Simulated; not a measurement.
**TaF₂ (doublet): PBE, r2SCAN, PBE0, B3LYP, wB97M-V, B2PLYP, RPA-PBE over vertical spin and charge gaps, def2-SVP**

How well do these functionals follow the top wave-function level for TaF₂ (doublet) over vertical spin and charge gaps?

Computed with an electronic-structure code, Gaussian basis. Level: def2-SVP, all electrons in the functionals, frozen cores in the correlation of double hybrids and RPA.

Plan: PBE, r2SCAN, PBE0, B3LYP, wB97M-V, B2PLYP, RPA-PBE, at charge 0, doublet; charge 0, quartet; charge 1, singlet; charge 1, triplet.

7 further runs of the same task are left out: 2 for a known fault of the program, 5 set aside as unsound or not needed.

## Step 1: What is computed

The geometry is a PBE0/def2-TZVP stationary point (not a proven minimum). No spin-orbit coupling is included. Elements past krypton take def2 core potentials.

3 atoms, charge 0, spin multiplicity 2.

Atoms are counted from 1 here; the program's logs count them from 0.

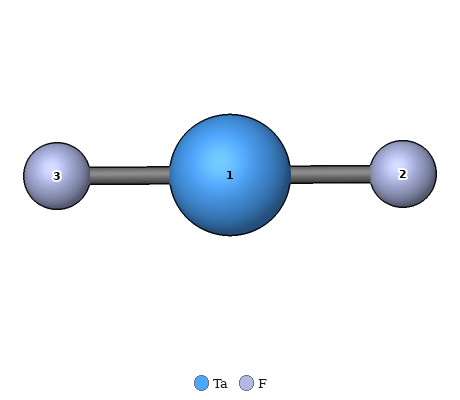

The structure; tantalum blue, fluorine light blue; atoms are numbered from 1 in the order of the file.

No dispersion term is added; wB97M-V holds VV10 nonlocal correlation. B3LYP takes the VWN-RPA correlation.

The geometry shown and the zero of energy belong to the point charge 0, doublet. The yardstick, UCCSD(T), and other wave-function levels (R restricted, U unrestricted, valence and pair active spaces) come from earlier runs.

## Step 2: PBE, charge 0, doublet

Contents of in.yaml:

```yaml
crystal:
  periodic: [false, false, false]
  atoms:
    - {symbol: Ta, position_ang: [0.000000, 0.000000, 0.000000]}
    - {symbol: F, position_ang: [0.000000, 0.000000, -1.868800]}
    - {symbol: F, position_ang: [0.000000, 0.000000, 1.868800]}
basis:
  gaussian: {orbitals: def2-SVP}
magnetization: {spin_polarized: true, initial_magnetization: 1}
hamiltonian: {xc: {name: PBE}}
output: {orbitals: {seedname: orbitals}}
```

Started as:

```bash
> dft run in.yaml --threads 1 --pin off --events-out ev --progress --plain --max-ram 2560MiB --backend cpu
```

The log of the run, shortened:

```text
Functional definition: PBE
  name "PBE"
  cite "Perdew, Burke & Ernzerhof, Phys. Rev. Lett. 77, 3865 (1996) doi:10.1103/PhysRevLett.77.3865"
  parent pbe
[...]
600 factors; their error is unknown
[...]
mean field -6977.78648639 eV, -256.4289236615 hartree, gradient 1.8e-5 eV, S^2 1.379990; 11 other end points of the search recorded, 0 dependent functions left out
reference -6977.78653132 eV, -256.4289253126 hartree; 16, 15 occupied and 44, 45 virtual orbitals, 600 factors
Total energy: -6977.78653132 eV, -256.4289253126 hartree
```

It took 12 s on 1 thread of AMD EPYC 7R13, shared host.

From the report: ⟨S²⟩ of the determinant 1.380 (pure doublet: 0.75). The determinant is far from a pure spin state, so its energy mixes those of several spin states (harmless only where they are near-degenerate, as at dissociation).

## Step 3: PBE, charge 0, quartet

in.yaml, as its differences from that of step 2:

```diff
@@ -8,3 +8,3 @@
   gaussian: {orbitals: def2-SVP}
-magnetization: {spin_polarized: true, initial_magnetization: 1}
+magnetization: {spin_polarized: true, initial_magnetization: 3}
 hamiltonian: {xc: {name: PBE}}
```

The command is unchanged.

The log of the run, shortened:

```text
Functional definition: PBE
  name "PBE"
  cite "Perdew, Burke & Ernzerhof, Phys. Rev. Lett. 77, 3865 (1996) doi:10.1103/PhysRevLett.77.3865"
  parent pbe
[...]
600 factors; their error is unknown
[...]
mean field -6977.96264247 eV, -256.4353972778 hartree, gradient 1.2e-5 eV, S^2 3.756580; 0 other end points of the search recorded, 0 dependent functions left out
reference -6977.96268992 eV, -256.4353990217 hartree; 17, 14 occupied and 43, 46 virtual orbitals, 600 factors
Total energy: -6977.96268992 eV, -256.4353990217 hartree
```

Wall time 1.5 s (1 thread of AMD EPYC 7R13, shared host).

From the report: ⟨S²⟩ of the determinant 3.757 (pure quartet: 3.75).

From charge 0, doublet: -4.1 kcal/mol.

## Step 4: PBE, charge 1, singlet

in.yaml, as its differences from that of step 3:

```diff
@@ -8,3 +8,4 @@
   gaussian: {orbitals: def2-SVP}
-magnetization: {spin_polarized: true, initial_magnetization: 3}
+total_charge: 1
+magnetization: {spin_polarized: true, initial_magnetization: 0}
 hamiltonian: {xc: {name: PBE}}
```

Launched as before.

The log of the run, shortened:

```text
Functional definition: PBE
  name "PBE"
  cite "Perdew, Burke & Ernzerhof, Phys. Rev. Lett. 77, 3865 (1996) doi:10.1103/PhysRevLett.77.3865"
  parent pbe
[...]
600 factors; their error is unknown
[...]
mean field -6969.23376426 eV, -256.1146169201 hartree, gradient 1.5e-5 eV, S^2 1.000808; 17 other end points of the search recorded, 0 dependent functions left out
reference -6969.23381184 eV, -256.1146186687 hartree; 15, 15 occupied and 45, 45 virtual orbitals, 600 factors
Total energy: -6969.23381184 eV, -256.1146186687 hartree
```

Run time: 16 s. Hardware: 1 thread of AMD EPYC 7R13, shared host.

From the report: ⟨S²⟩ of the determinant 1.001 (pure singlet: 0.00). The determinant is far from a pure spin state, so its energy mixes those of several spin states (harmless only where they are near-degenerate, as at dissociation).

From charge 0, doublet: +197.2 kcal/mol.

## Step 5: PBE, charge 1, triplet

in.yaml, as its differences from that of step 4:

```diff
@@ -9,3 +9,3 @@
 total_charge: 1
-magnetization: {spin_polarized: true, initial_magnetization: 0}
+magnetization: {spin_polarized: true, initial_magnetization: 2}
 hamiltonian: {xc: {name: PBE}}
```

Same command.

The log of the run, shortened:

```text
Functional definition: PBE
  name "PBE"
  cite "Perdew, Burke & Ernzerhof, Phys. Rev. Lett. 77, 3865 (1996) doi:10.1103/PhysRevLett.77.3865"
  parent pbe
[...]
600 factors; their error is unknown
[...]
mean field -6969.42425814 eV, -256.1216174413 hartree, gradient 1.0e-6 eV, S^2 2.005791; 5 other end points of the search recorded, 0 dependent functions left out
reference -6969.42430607 eV, -256.1216192026 hartree; 16, 14 occupied and 44, 46 virtual orbitals, 600 factors
Total energy: -6969.42430607 eV, -256.1216192026 hartree
```

Run time: 6.5 s. Hardware: 1 thread of AMD EPYC 7R13, shared host.

From the report: ⟨S²⟩ of the determinant 2.006 (pure triplet: 2.00).

From charge 0, doublet: +192.8 kcal/mol.

## Step 6: r2SCAN, charge 0, doublet

Contents of in.yaml:

```yaml
crystal:
  periodic: [false, false, false]
  atoms:
    - {symbol: Ta, position_ang: [0.000000, 0.000000, 0.000000]}
    - {symbol: F, position_ang: [0.000000, 0.000000, -1.868800]}
    - {symbol: F, position_ang: [0.000000, 0.000000, 1.868800]}
basis:
  gaussian: {orbitals: def2-SVP}
magnetization: {spin_polarized: true, initial_magnetization: 1}
hamiltonian: {xc: {name: r2SCAN}}
output: {forces: true}
```

Launched as before.

The log of the run:

```text
Functional definition: r2SCAN
  name "r2SCAN"
  cite "Furness, Kaplan, Ning, Perdew & Sun, J. Phys. Chem. Lett. 11, 8208 (2020) doi:10.1021/acs.jpclett.0c02405"
  cite "Furness, Kaplan, Ning, Perdew & Sun, J. Phys. Chem. Lett. 11, 9248 (2020) doi:10.1021/acs.jpclett.0c03077"
  parent r2scan
  parameter k0 = 0.174
  parameter k1 = 0.065
  parameter a1 = 4.9479
  exchange = r2scan_x(k0 = k0, k1 = k1, a1 = a1)
  correlation = r2scan_c
600 factors; their error is unknown
mean field evaluation 1: about -6976.8685 eV, gradient 3.2e1 eV
mean field evaluation 2: about -6917.2821 eV, gradient 1.2e2 eV
mean field evaluation 4: about -6980.1383 eV, gradient 2.2e0 eV
mean field evaluation 8: about -6980.1249 eV, gradient 3.9e-2 eV
mean field evaluation 16: about -6980.1249 eV, gradient 1.6e-4 eV
mean field evaluation 32: about -6980.1249 eV, gradient 8.9e-5 eV
mean field evaluation 64: about -6980.1300 eV, gradient 3.5e-2 eV
mean field evaluation 96: about -6980.6153 eV, gradient 2.3e-5 eV
mean field -6980.61532966 eV, -256.5328817339 hartree, gradient 2.3e-5 eV, S^2 1.554106; 8 other end points of the search recorded, 0 dependent functions left out
the calculation of the forces begins
reference -6980.61535459 eV, -256.5328826503 hartree; 16, 15 occupied and 44, 45 virtual orbitals, 600 factors
Total energy: -6980.61535459 eV, -256.5328826503 hartree
Atom 0 at     0.000000     0.000000     0.000000 Å, force     0.000000     0.000000    -0.000000 eV/Å
Atom 1 at     0.000000     0.000000    -1.868800 Å, force    -0.000000    -0.000000    -0.573240 eV/Å
Atom 2 at     0.000000     0.000000     1.868800 Å, force    -0.000000    -0.000000     0.573240 eV/Å
Dipole moment:     0.000000     0.000000     0.000000 e Å
```

Wall time 22 s (1 thread of AMD EPYC 7R13, shared host).

From the report: ⟨S²⟩ of the determinant 1.554 (pure doublet: 0.75). The determinant is far from a pure spin state, so its energy mixes those of several spin states (harmless only where they are near-degenerate, as at dissociation).

## Step 7: r2SCAN, charge 0, quartet

in.yaml, as its differences from that of step 6:

```diff
@@ -8,4 +8,3 @@
   gaussian: {orbitals: def2-SVP}
-magnetization: {spin_polarized: true, initial_magnetization: 1}
+magnetization: {spin_polarized: true, initial_magnetization: 3}
 hamiltonian: {xc: {name: r2SCAN}}
-output: {forces: true}
```

The command is unchanged.

The log of the run, shortened:

```text
Functional definition: r2SCAN
  name "r2SCAN"
  cite "Furness, Kaplan, Ning, Perdew & Sun, J. Phys. Chem. Lett. 11, 8208 (2020) doi:10.1021/acs.jpclett.0c02405"
  cite "Furness, Kaplan, Ning, Perdew & Sun, J. Phys. Chem. Lett. 11, 9248 (2020) doi:10.1021/acs.jpclett.0c03077"
  parent r2scan
[...]
600 factors; their error is unknown
[...]
mean field -6980.86279002 eV, -256.5419757346 hartree, gradient 7.8e-6 eV, S^2 3.758093; 1 other end points of the search recorded, 0 dependent functions left out
reference -6980.86281578 eV, -256.5419766812 hartree; 17, 14 occupied and 43, 46 virtual orbitals, 600 factors
Total energy: -6980.86281578 eV, -256.5419766812 hartree
```

It took 3.5 s on 1 thread of AMD EPYC 7R13, shared host.

From the report: ⟨S²⟩ of the determinant 3.758 (pure quartet: 3.75).

From charge 0, doublet: -5.7 kcal/mol.

## Step 8: r2SCAN, charge 1, singlet

in.yaml, as its differences from that of step 7:

```diff
@@ -8,3 +8,5 @@
   gaussian: {orbitals: def2-SVP}
-magnetization: {spin_polarized: true, initial_magnetization: 3}
+total_charge: 1
+magnetization: {spin_polarized: true, initial_magnetization: 0}
 hamiltonian: {xc: {name: r2SCAN}}
+output: {forces: true}
```

The command is unchanged.

The log of the run:

```text
Functional definition: r2SCAN
  name "r2SCAN"
  cite "Furness, Kaplan, Ning, Perdew & Sun, J. Phys. Chem. Lett. 11, 8208 (2020) doi:10.1021/acs.jpclett.0c02405"
  cite "Furness, Kaplan, Ning, Perdew & Sun, J. Phys. Chem. Lett. 11, 9248 (2020) doi:10.1021/acs.jpclett.0c03077"
  parent r2scan
  parameter k0 = 0.174
  parameter k1 = 0.065
  parameter a1 = 4.9479
  exchange = r2scan_x(k0 = k0, k1 = k1, a1 = a1)
  correlation = r2scan_c
600 factors; their error is unknown
mean field evaluation 1: about -6952.6857 eV, gradient 7.1e1 eV
mean field evaluation 2: about -6532.3357 eV, gradient 2.6e2 eV
mean field evaluation 4: about -6969.7294 eV, gradient 1.4e1 eV
mean field evaluation 8: about -6970.7388 eV, gradient 2.8e-2 eV
mean field evaluation 16: about -6970.6849 eV, gradient 3.2e-4 eV
mean field evaluation 32: about -6970.2470 eV, gradient 1.4e-1 eV
mean field evaluation 64: about -6970.7088 eV, gradient 5.7e-1 eV
mean field evaluation 96: about -6971.5069 eV, gradient 2.6e-5 eV
mean field -6971.95145053 eV, -256.2144900484 hartree, gradient 9.5e-6 eV, S^2 1.000839; 10 other end points of the search recorded, 0 dependent functions left out
the calculation of the forces begins
reference -6971.95147510 eV, -256.2144909513 hartree; 15, 15 occupied and 45, 45 virtual orbitals, 600 factors
Total energy: -6971.95147510 eV, -256.2144909513 hartree
Atom 0 at     0.000000     0.000000     0.000000 Å, force     0.000000    -0.000000    -0.000000 eV/Å
Atom 1 at     0.000000     0.000000    -1.868800 Å, force    -0.000000     0.000000     0.769281 eV/Å
Atom 2 at     0.000000     0.000000     1.868800 Å, force    -0.000000    -0.000000    -0.769281 eV/Å
Dipole moment:     0.000000     0.000000     0.000000 e Å
```

Run time: 26 s. Hardware: 1 thread of AMD EPYC 7R13, shared host.

From the report: ⟨S²⟩ of the determinant 1.001 (pure singlet: 0.00). The determinant is far from a pure spin state, so its energy mixes those of several spin states (harmless only where they are near-degenerate, as at dissociation).

From charge 0, doublet: +199.8 kcal/mol.

## Step 9: r2SCAN, charge 1, triplet

in.yaml, as its differences from that of step 8:

```diff
@@ -9,3 +9,3 @@
 total_charge: 1
-magnetization: {spin_polarized: true, initial_magnetization: 0}
+magnetization: {spin_polarized: true, initial_magnetization: 2}
 hamiltonian: {xc: {name: r2SCAN}}
```

The command is unchanged.

The log of the run:

```text
Functional definition: r2SCAN
  name "r2SCAN"
  cite "Furness, Kaplan, Ning, Perdew & Sun, J. Phys. Chem. Lett. 11, 8208 (2020) doi:10.1021/acs.jpclett.0c02405"
  cite "Furness, Kaplan, Ning, Perdew & Sun, J. Phys. Chem. Lett. 11, 9248 (2020) doi:10.1021/acs.jpclett.0c03077"
  parent r2scan
  parameter k0 = 0.174
  parameter k1 = 0.065
  parameter a1 = 4.9479
  exchange = r2scan_x(k0 = k0, k1 = k1, a1 = a1)
  correlation = r2scan_c
600 factors; their error is unknown
mean field evaluation 1: about -6955.7331 eV, gradient 7.0e1 eV
mean field evaluation 2: about -6558.4881 eV, gradient 2.6e2 eV
mean field evaluation 4: about -6972.0489 eV, gradient 6.4e0 eV
mean field evaluation 8: about -6972.1640 eV, gradient 1.3e-1 eV
mean field evaluation 16: about -6972.1640 eV, gradient 4.2e-6 eV
mean field evaluation 32: about -6972.1648 eV, gradient 3.7e-5 eV
mean field evaluation 64: about -6972.1643 eV, gradient 2.5e-6 eV
mean field evaluation 96: about -6971.5790 eV, gradient 1.7e-1 eV
mean field evaluation 128: about -6971.8962 eV, gradient 1.6e0 eV
mean field -6972.16483097 eV, -256.2223316351 hartree, gradient 8.6e-7 eV, S^2 2.007469; 8 other end points of the search recorded, 0 dependent functions left out
the calculation of the forces begins
reference -6972.16485609 eV, -256.2223325584 hartree; 16, 14 occupied and 44, 46 virtual orbitals, 600 factors
Total energy: -6972.16485609 eV, -256.2223325584 hartree
Atom 0 at     0.000000     0.000000     0.000000 Å, force     0.000000    -0.000000    -0.000000 eV/Å
Atom 1 at     0.000000     0.000000    -1.868800 Å, force    -0.000000     0.000000     0.756683 eV/Å
Atom 2 at     0.000000     0.000000     1.868800 Å, force    -0.000000    -0.000000    -0.756683 eV/Å
Dipole moment:     0.000000     0.000000     0.000000 e Å
```

Wall time 49 s (1 thread of AMD EPYC 7R13, shared host).

From the report: ⟨S²⟩ of the determinant 2.007 (pure triplet: 2.00).

From charge 0, doublet: +194.9 kcal/mol.

## Step 10: PBE0, charge 0, doublet

in.yaml, as its differences from that of step 9:

```diff
@@ -8,5 +8,4 @@
   gaussian: {orbitals: def2-SVP}
-total_charge: 1
-magnetization: {spin_polarized: true, initial_magnetization: 2}
-hamiltonian: {xc: {name: r2SCAN}}
-output: {forces: true}
+magnetization: {spin_polarized: true, initial_magnetization: 1}
+hamiltonian: {xc: {name: PBE0}}
+output: {forces: true, orbitals: {seedname: orbitals}}
```

Same command.

The log of the run:

```text
Functional definition: PBE0
  name "PBE0"
  cite "Adamo & Barone, J. Chem. Phys. 110, 6158 (1999) doi:10.1063/1.478522"
  cite "Perdew, Burke & Ernzerhof, Phys. Rev. Lett. 77, 3865 (1996) doi:10.1103/PhysRevLett.77.3865"
  parent pbe
  parameter a = 0.25
  parameter kappa = 0.804
  parameter beta = 0.06672455060314922
  exchange = (1 - a)*pbe_x(kappa = kappa, mu = beta*pi^2/3) + a*exact_x
  correlation = pbe_c(beta = beta)
569 factors; integrals over basis functions are off by at most 6.8e-4 eV
mean field evaluation 1: about -6972.7189 eV, gradient 3.1e1 eV
mean field evaluation 2: about -6957.4875 eV, gradient 7.5e1 eV
mean field evaluation 4: about -6976.1298 eV, gradient 9.7e-1 eV
mean field evaluation 8: about -6976.2009 eV, gradient 2.0e-2 eV
mean field evaluation 16: about -6976.2009 eV, gradient 1.0e-4 eV
mean field evaluation 32: about -6972.7189 eV, gradient 3.1e1 eV
mean field -6976.42628074 eV, -256.3789370255 hartree, gradient 2.7e-5 eV, S^2 1.442675; 6 other end points of the search recorded, 0 dependent functions left out
the calculation of the forces begins
reference -6976.42631475 eV, -256.3789382754 hartree; 16, 15 occupied and 44, 45 virtual orbitals, 569 factors
Total energy: -6976.42631475 eV, -256.3789382754 hartree
Atom 0 at     0.000000     0.000000     0.000000 Å, force     0.000000    -0.000000    -0.000000 eV/Å
Atom 1 at     0.000000     0.000000    -1.868800 Å, force    -0.000000     0.000000    -0.337139 eV/Å
Atom 2 at     0.000000     0.000000     1.868800 Å, force    -0.000000    -0.000000     0.337139 eV/Å
Dipole moment:     0.000000     0.000000    -0.000000 e Å
```

Wall time 5.5 s (1 thread of AMD EPYC 7R13, shared host).

From the report: ⟨S²⟩ of the determinant 1.443 (pure doublet: 0.75). The determinant is far from a pure spin state, so its energy mixes those of several spin states (harmless only where they are near-degenerate, as at dissociation).

## Step 11: PBE0, charge 0, quartet

in.yaml, as its differences from that of step 10:

```diff
@@ -8,4 +8,4 @@
   gaussian: {orbitals: def2-SVP}
-magnetization: {spin_polarized: true, initial_magnetization: 1}
+magnetization: {spin_polarized: true, initial_magnetization: 3}
 hamiltonian: {xc: {name: PBE0}}
-output: {forces: true, orbitals: {seedname: orbitals}}
+output: {orbitals: {seedname: orbitals}}
```

Same command.

The log of the run, shortened:

```text
Functional definition: PBE0
  name "PBE0"
  cite "Adamo & Barone, J. Chem. Phys. 110, 6158 (1999) doi:10.1063/1.478522"
  cite "Perdew, Burke & Ernzerhof, Phys. Rev. Lett. 77, 3865 (1996) doi:10.1103/PhysRevLett.77.3865"
  parent pbe
[...]
569 factors; integrals over basis functions are off by at most 6.8e-4 eV
[...]
mean field -6976.72435022 eV, -256.3898908769 hartree, gradient 2.9e-6 eV, S^2 3.756056; 1 other end points of the search recorded, 0 dependent functions left out
reference -6976.72438619 eV, -256.3898921988 hartree; 17, 14 occupied and 43, 46 virtual orbitals, 569 factors
Total energy: -6976.72438619 eV, -256.3898921988 hartree
```

It took 2 s on 1 thread of AMD EPYC 7R13, shared host.

From the report: ⟨S²⟩ of the determinant 3.756 (pure quartet: 3.75).

From charge 0, doublet: -6.9 kcal/mol.

## Step 12: PBE0, charge 1, singlet

in.yaml, as its differences from that of step 11:

```diff
@@ -8,4 +8,5 @@
   gaussian: {orbitals: def2-SVP}
-magnetization: {spin_polarized: true, initial_magnetization: 3}
+total_charge: 1
+magnetization: {spin_polarized: true, initial_magnetization: 0}
 hamiltonian: {xc: {name: PBE0}}
-output: {orbitals: {seedname: orbitals}}
+output: {forces: true, orbitals: {seedname: orbitals}}
```

Launched as before.

The log of the run:

```text
Functional definition: PBE0
  name "PBE0"
  cite "Adamo & Barone, J. Chem. Phys. 110, 6158 (1999) doi:10.1063/1.478522"
  cite "Perdew, Burke & Ernzerhof, Phys. Rev. Lett. 77, 3865 (1996) doi:10.1103/PhysRevLett.77.3865"
  parent pbe
  parameter a = 0.25
  parameter kappa = 0.804
  parameter beta = 0.06672455060314922
  exchange = (1 - a)*pbe_x(kappa = kappa, mu = beta*pi^2/3) + a*exact_x
  correlation = pbe_c(beta = beta)
569 factors; integrals over basis functions are off by at most 6.8e-4 eV
mean field evaluation 1: about -6950.0889 eV, gradient 6.8e1 eV
mean field evaluation 2: about -6597.0999 eV, gradient 2.5e2 eV
mean field evaluation 4: about -6966.2396 eV, gradient 6.9e0 eV
mean field evaluation 8: about -6966.4488 eV, gradient 1.6e-1 eV
mean field evaluation 16: about -6966.4489 eV, gradient 3.7e-4 eV
mean field evaluation 32: about -6967.7641 eV, gradient 5.1e-5 eV
mean field -6967.76411747 eV, -256.0606083969 hartree, gradient 2.0e-6 eV, S^2 0.998056; 6 other end points of the search recorded, 0 dependent functions left out
the calculation of the forces begins
reference -6967.76415306 eV, -256.0606097049 hartree; 15, 15 occupied and 45, 45 virtual orbitals, 569 factors
Total energy: -6967.76415306 eV, -256.0606097049 hartree
Atom 0 at     0.000000     0.000000     0.000000 Å, force     0.000000     0.000000    -0.000000 eV/Å
Atom 1 at     0.000000     0.000000    -1.868800 Å, force    -0.000000     0.000000     1.006883 eV/Å
Atom 2 at     0.000000     0.000000     1.868800 Å, force    -0.000000    -0.000000    -1.006883 eV/Å
Dipole moment:     0.000000     0.000000     0.000000 e Å
```

It took 5.5 s on 1 thread of AMD EPYC 7R13, shared host.

From the report: ⟨S²⟩ of the determinant 0.998 (pure singlet: 0.00). The determinant is far from a pure spin state, so its energy mixes those of several spin states (harmless only where they are near-degenerate, as at dissociation).

From charge 0, doublet: +199.8 kcal/mol.

## Step 13: PBE0, charge 1, triplet

in.yaml, as its differences from that of step 12:

```diff
@@ -9,3 +9,3 @@
 total_charge: 1
-magnetization: {spin_polarized: true, initial_magnetization: 0}
+magnetization: {spin_polarized: true, initial_magnetization: 2}
 hamiltonian: {xc: {name: PBE0}}
```

Same command.

The log of the run:

```text
Functional definition: PBE0
  name "PBE0"
  cite "Adamo & Barone, J. Chem. Phys. 110, 6158 (1999) doi:10.1063/1.478522"
  cite "Perdew, Burke & Ernzerhof, Phys. Rev. Lett. 77, 3865 (1996) doi:10.1103/PhysRevLett.77.3865"
  parent pbe
  parameter a = 0.25
  parameter kappa = 0.804
  parameter beta = 0.06672455060314922
  exchange = (1 - a)*pbe_x(kappa = kappa, mu = beta*pi^2/3) + a*exact_x
  correlation = pbe_c(beta = beta)
569 factors; integrals over basis functions are off by at most 6.8e-4 eV
mean field evaluation 1: about -6952.9350 eV, gradient 6.7e1 eV
mean field evaluation 2: about -6636.2770 eV, gradient 2.4e2 eV
mean field evaluation 4: about -6967.8319 eV, gradient 5.4e0 eV
mean field evaluation 8: about -6967.9860 eV, gradient 2.1e-1 eV
mean field evaluation 16: about -6967.9866 eV, gradient 1.0e-5 eV
mean field -6967.98660981 eV, -256.0687848395 hartree, gradient 4.3e-6 eV, S^2 2.005462; 1 other end points of the search recorded, 0 dependent functions left out
the calculation of the forces begins
reference -6967.98664567 eV, -256.0687861574 hartree; 16, 14 occupied and 44, 46 virtual orbitals, 569 factors
Total energy: -6967.98664567 eV, -256.0687861574 hartree
Atom 0 at     0.000000     0.000000     0.000000 Å, force     0.000000     0.000000    -0.000000 eV/Å
Atom 1 at     0.000000     0.000000    -1.868800 Å, force    -0.000000     0.000000     1.036461 eV/Å
Atom 2 at     0.000000     0.000000     1.868800 Å, force    -0.000000    -0.000000    -1.036461 eV/Å
Dipole moment:     0.000000     0.000000     0.000000 e Å
```

It took 3.7 s on 1 thread of AMD EPYC 7R13, shared host.

From the report: ⟨S²⟩ of the determinant 2.005 (pure triplet: 2.00).

From charge 0, doublet: +194.6 kcal/mol.

[end of part 1 of 3]
